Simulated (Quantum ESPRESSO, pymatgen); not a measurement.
# Lattice constants of HgPd: measured and computed

HgPd (space group P4/mmm, No. 123), with a = 3.026 Å and c = 3.702 Å, as measured (The Canadian Mineralogist 28, 751 (1990)). The cell and the atoms were relaxed at zero pressure with six functionals in Quantum ESPRESSO.

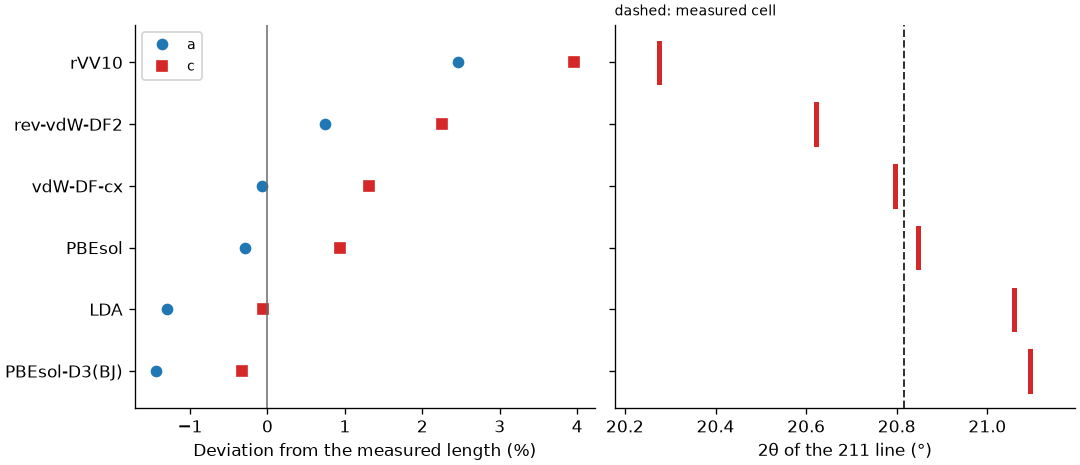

PBEsol comes closest to the measured volume (+0.3 %); PBEsol-D3(BJ) gives the smallest cell (−3.2 %) and rVV10 the largest (+9.1 %). The dispersion correction in PBEsol-D3(BJ) makes the cell's volume 3.5 % smaller than with PBEsol alone. Measured against experiment, every functional gives a larger c/a, by 1.1 % or more. That can be an error that they share or lie with the measured cell, its temperature for one. In a powder pattern that matters: with X-rays of 0.4592 Å the (211) line stands at 20.82° for the measured cell and between 20.28° and 21.10° for the computed ones. The computed cells leave out thermal expansion and zero-point motion, which usually make a real cell slightly larger; the temperature of the measurement isn't recorded.

| functional | a (Å) | c (Å) | volume (%) |
| --- | --- | --- | --- |
| measured | 3.026 | 3.702 |  |
| PBEsol-D3(BJ) | 2.982 | 3.690 | −3.2 |
| LDA | 2.987 | 3.700 | −2.6 |
| PBEsol | 3.017 | 3.737 | +0.3 |
| vdW-DF-cx | 3.024 | 3.751 | +1.2 |
| rev-vdW-DF2 | 3.049 | 3.786 | +3.8 |
| rVV10 | 3.100 | 3.849 | +9.1 |

Measured cost of the runs behind these results (HgPd), on shared hosts:

| program | run | level | atoms | k-mesh | cutoff | hardware | wall time |
| --- | --- | --- | --- | --- | --- | --- | --- |
| pymatgen | X-ray powder pattern | – | – | – | – | 4 threads of Arm Neoverse V1 | 2.6 s |
| Quantum ESPRESSO's pw.x | cell relaxation | PBEsol | 2 | 11×11×9 | 544.2 eV | 4 MPI ranks of Arm Neoverse V2 | 44 s |
| Quantum ESPRESSO's pw.x | cell relaxation | LDA | 2 | 11×11×9 | 544.2 eV | 4 MPI ranks of Arm Neoverse V2 | 50 s |
| Quantum ESPRESSO's pw.x | cell relaxation | PBEsol-D3(BJ) | 2 | 11×11×9 | 544.2 eV | 4 MPI ranks of Arm Neoverse V2 | 52 s |
| Quantum ESPRESSO's pw.x | cell relaxation | vdW-DF-cx | 2 | 11×11×9 | 544.2 eV | 4 MPI ranks of Arm Neoverse V2 | 63 s |
| Quantum ESPRESSO's pw.x | cell relaxation | rVV10 | 2 | 11×11×9 | 544.2 eV | 4 MPI ranks of Arm Neoverse V2 | 60 s |
| Quantum ESPRESSO's pw.x | cell relaxation | rev-vdW-DF2 | 2 | 11×11×9 | 544.2 eV | 4 MPI ranks of Arm Neoverse V2 | 66 s |

[This study's Quantum ESPRESSO runs used version 7.5.]
